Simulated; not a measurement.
Run report: C₂H₈GeSi, single-point calculation

System: C₂H₈GeSi, SMILES [GeH3][CH]1C[SiH2]1.
Method: RKS r2SCANh/def2-SVPD.

The geometry comes from this level: PBE0-D4/def2-TZVP. Figures and captions count atoms from 1; the log counts them from 0 in places.

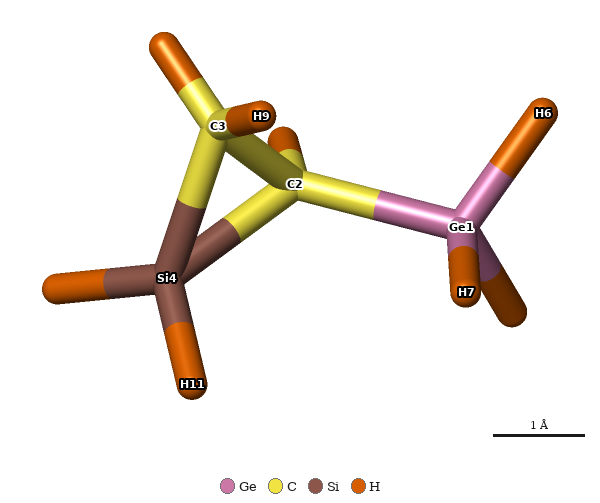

The structure as given in the input (stick view, seen at a tilt; atoms are numbered from 1 in the order of the input). Sticks mark near contacts. Bond lengths as drawn: C–C 1.55 Å, C–Ge 1.94 Å, C–H 1.09 Å, C–Si 1.84 to 1.85 Å, Ge–H 1.54 Å and H–Si 1.48 Å.

**The input**
```yaml
crystal:
  periodic: [false, false, false]
  atoms:
    - {symbol: Ge, position_ang: [-0.856528, 1.236266, -0.942875]}
    - {symbol: C, position_ang: [-0.487180, -0.126604, 0.380945]}
    - {symbol: C, position_ang: [0.871157, -0.090316, 1.124484]}
    - {symbol: Si, position_ang: [0.637023, -1.548180, 0.019355]}
    - {symbol: H, position_ang: [-2.053272, 0.830117, -1.820308]}
    - {symbol: H, position_ang: [-1.160630, 2.593816, -0.276806]}
    - {symbol: H, position_ang: [0.390006, 1.404093, -1.833121]}
    - {symbol: H, position_ang: [-1.342399, -0.349824, 1.014438]}
    - {symbol: H, position_ang: [1.568123, 0.689470, 0.830792]}
    - {symbol: H, position_ang: [0.831690, -0.226925, 2.200663]}
    - {symbol: H, position_ang: [1.336711, -1.600107, -1.281351]}
    - {symbol: H, position_ang: [0.342500, -2.867005, 0.617684]}
basis:
  gaussian: {orbitals: def2-SVPD}
hamiltonian: {xc: {name: r2SCANh}, pseudopotentials: {relativity: scalar}}
output: {forces: true}
```

Machine: 4 threads of Intel Xeon, 15 GiB of memory available, shared host.

Command:
```bash
dft run in.yaml --threads 4 --pin off --events-out ev --progress --plain --max-ram 10444MiB
```

**The program's output**
```
Functional definition: r2SCANh
  name "r2SCANh"
  cite "Bursch, Neugebauer, Ehlert & Grimme, J. Chem. Phys. 156, 134105 (2022) doi:10.1063/5.0086040"
  cite "Furness, Kaplan, Ning, Perdew & Sun, J. Phys. Chem. Lett. 11, 8208 (2020) doi:10.1021/acs.jpclett.0c02405"
  cite "Furness, Kaplan, Ning, Perdew & Sun, J. Phys. Chem. Lett. 11, 9248 (2020) doi:10.1021/acs.jpclett.0c03077"
  parent r2scan
  parameter a = 0.1
  parameter k0 = 0.174
  parameter k1 = 0.065
  parameter a1 = 4.9479
  exchange = (1 - a)*r2scan_x(k0 = k0, k1 = k1, a1 = a1) + a*exact_x
  correlation = r2scan_c
1490 factors; their error is unknown
mean field evaluation 1: about -67059.2514 eV, gradient 5.6e1 eV
mean field evaluation 2: about -67041.7815 eV, gradient 9.2e1 eV
mean field evaluation 4: about -67067.0006 eV, gradient 4.3e0 eV
mean field evaluation 8: about -67067.0413 eV, gradient 7.7e-2 eV
mean field evaluation 16: about -67067.1020 eV, gradient 5.9e-5 eV
mean field -67067.10196983 eV, -2464.6705376769 hartree, gradient 1.0e-5 eV, S^2 0.000000; 0 other end points of the search recorded, 0 dependent functions left out
the calculation of the forces begins
reference -67067.10198277 eV, -2464.6705381524 hartree; 33, 33 occupied and 133, 133 virtual orbitals, 1490 factors
Total energy: -67067.10198277 eV, -2464.6705381524 hartree
Relativity: scalar
Atom 0 at    -0.856528     1.236266    -0.942875 Å, force    -0.031282     0.072155    -0.084241 eV/Å
Atom 1 at    -0.487180    -0.126604     0.380945 Å, force     0.048169     0.307899    -0.151211 eV/Å
Atom 2 at     0.871157    -0.090316     1.124484 Å, force    -0.125077     0.033170    -0.039687 eV/Å
Atom 3 at     0.637023    -1.548180     0.019355 Å, force     0.116764    -0.376054    -0.194571 eV/Å
Atom 4 at    -2.053272     0.830117    -1.820308 Å, force     0.148701     0.050651     0.105910 eV/Å
Atom 5 at    -1.160630     2.593816    -0.276806 Å, force     0.038149    -0.159162    -0.075492 eV/Å
Atom 6 at     0.390006     1.404093    -1.833121 Å, force    -0.150172    -0.024857     0.113489 eV/Å
Atom 7 at    -1.342399    -0.349824     1.014438 Å, force    -0.207485    -0.052353     0.146464 eV/Å
Atom 8 at     1.568123     0.689470     0.830792 Å, force     0.162343     0.178215    -0.063513 eV/Å
Atom 9 at     0.831690    -0.226925     2.200663 Å, force    -0.006434    -0.021014     0.247969 eV/Å
Atom 10 at     1.336711    -1.600107    -1.281351 Å, force     0.025988     0.020307    -0.041947 eV/Å
Atom 11 at     0.342500    -2.867005     0.617684 Å, force    -0.019664    -0.028957     0.036829 eV/Å
Dipole moment:     0.021088    -0.112978     0.117162 e Å
```

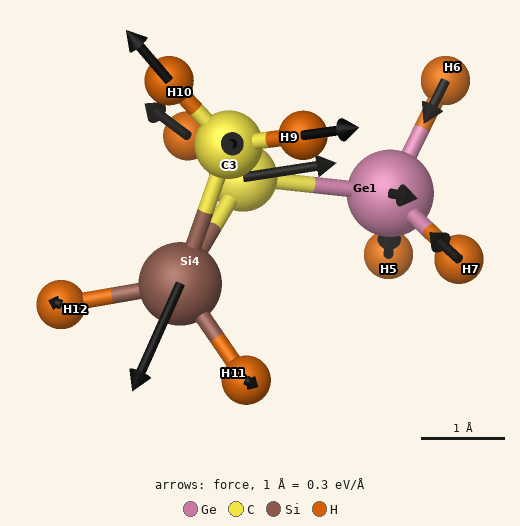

Forces on the atoms as black arrows (ball-and-stick view, seen at a tilt; atoms are numbered from 1 in the order of the input). The largest act on Si4 (0.44 eV/Å); C2 (0.35 eV/Å); H8 (0.26 eV/Å); H9, H10 (0.25 eV/Å), among others. The geometry is not a stationary point of this energy.

**Results in brief**

- outcome: converged
- total energy: −67067.1020 eV
- SCF solution under orbital rotations: stable
- largest force (length of the vector): 0.439 eV/Å
- dipole moment: 0.79 D
- wall time: 2.5 s (CPU time 8.8 s)
- peak memory: 0.52 GiB
